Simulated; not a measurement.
# Formation energy of B_Ca in CaO

B on a Ca site (B_Ca) in CaO (Fm3̄m), in a supercell of 54 atoms. The energies are r²SCAN results of an electronic-structure code. Formation energies are given with chemical potentials of the pure elements. For Ca that is the Ca-rich limit. Other conditions shift all charge states alike, by an amount that depends on the compounds of B too. The solid line is the lowest formation energy, dotted lines continue each charge state, and the slope is the charge.

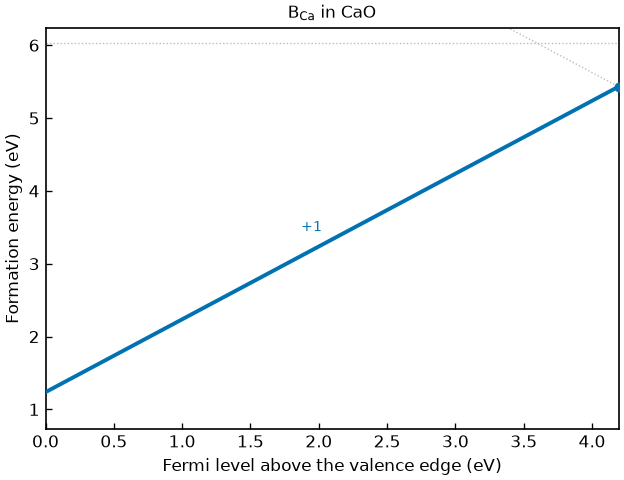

From the valence edge to the conduction edge the lowest charge state goes +1 → −1. The transition level is ε(+1/−1) = 4.19 eV, counted from the valence edge. 0 is never the lowest state: the defect goes from +1 straight to −1, which is called negative-U behaviour. ε(+1/−1) lies so close to a band edge that a cell of 54 atoms can't tell it from a shallow level.

Charge states from +1 to −1 were run. Charged states carry corrections for the periodic images and the potential's zero, of up to 0.40 eV. The gap is 4.20 eV in r²SCAN, as a rule still less than the measured one. The chemical potential of B is that of the pure element; where a compound with the host's elements holds it more firmly, the true limit is lower, which raises all these energies alike and leaves the levels alone.

Unless a measurement is named, the values are calculated.

Measured cost of this study's runs, whether or not they are used above, all on 4 threads of Arm Neoverse V1, shared host:

| run | level | formula | atoms | charge | k-mesh | cutoff | runs | wall time |
| --- | --- | --- | --- | --- | --- | --- | --- | --- |
| relaxation of atoms | r2SCAN | Ca26BO27 | 54 | -1 | 1×1×1 | 500 eV | 1 | 3.3 min |
| relaxation of atoms | r2SCAN, spin-polarised | Ca26BO27 | 54 | 0 | 1×1×1 | 500 eV | 1 | 6.9 min |
| relaxation of atoms | r2SCAN | Ca26BO27 | 54 | +1 | 1×1×1 | 500 eV | 1 | 2.8 min |
| SCF and bands | r2SCAN | CaO | 2 | 0 | 3×3×3 | 500 eV | 1 | 1.1 s |
| SCF, from a saved state | r2SCAN | Ca26BO27 | 54 | -1 | 2×2×2 | 500 eV | 1 | 99 s |
| SCF, from a saved state | r2SCAN, spin-polarised | Ca26BO27 | 54 | 0 | 2×2×2 | 500 eV | 2 | 4.1 to 4.2 min each |
| SCF and fields at the nuclei, from a saved state | r2SCAN, spin-polarised | Ca26BO27 | 54 | 0 | 2×2×2 | 500 eV | 1 | 3.8 min |
| SCF, from a saved state | r2SCAN | Ca26BO27 | 54 | +1 | 2×2×2 | 500 eV | 1 | 94 s |
| SCF and bands | r2SCAN | CaO | 2 | 0 | 6×6×6 | 500 eV | 1 | 1.4 s |
| place-levels (post-processing) | r2SCAN | Ca26BO27 | 54 | 0 | – | – | 1 | 0.32 s |

Each time is that of one step. Some steps read the files of earlier runs, which need not all be listed here.
